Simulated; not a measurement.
# NaF: vibrational heat capacity

Villiaumite (NaF) in the cubic space group Fm3̄m; a = 4.629 Å. The phonons behind the curve were computed with PBEsol from displaced atoms in supercells that cover a 6 × 6 × 6 mesh of wavevectors (a plane-wave cutoff of 420 eV and 6 × 6 × 6 k-points for the unit cell), at the computed lattice constants.

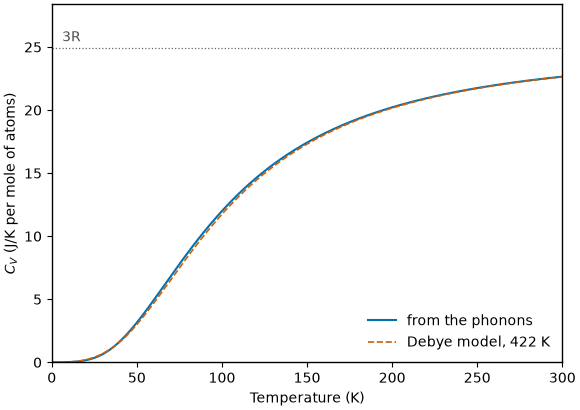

At 300 K the heat capacity is 22.7 J/K per mole of atoms, 91 % of the classical 3R = 24.9. It passes half of the classical value at 103 K. The highest phonon frequency is 400 cm⁻¹, which corresponds to 576 K: far below that temperature the stiffest modes are hardly excited. The dashed line is a Debye model with 422 K, taken from the second moment of the spectrum. It departs most near 79 K, where it is 0.3 J/K lower than the sum over the computed modes. The calculation is harmonic and at constant volume, so a measured heat capacity at constant pressure lies somewhat higher at high temperature.

Run time: 7.2 min on 16 threads of Arm Neoverse N1, shared host (finite-displacement phonons and thermal conductivity, PBEsol, NaF, 2 atoms in the unit cell, k-mesh 6×6×6, cutoff 420 eV, q-mesh 6×6×6, third-order supercell 3×3×3, dense mesh 23×23×23).
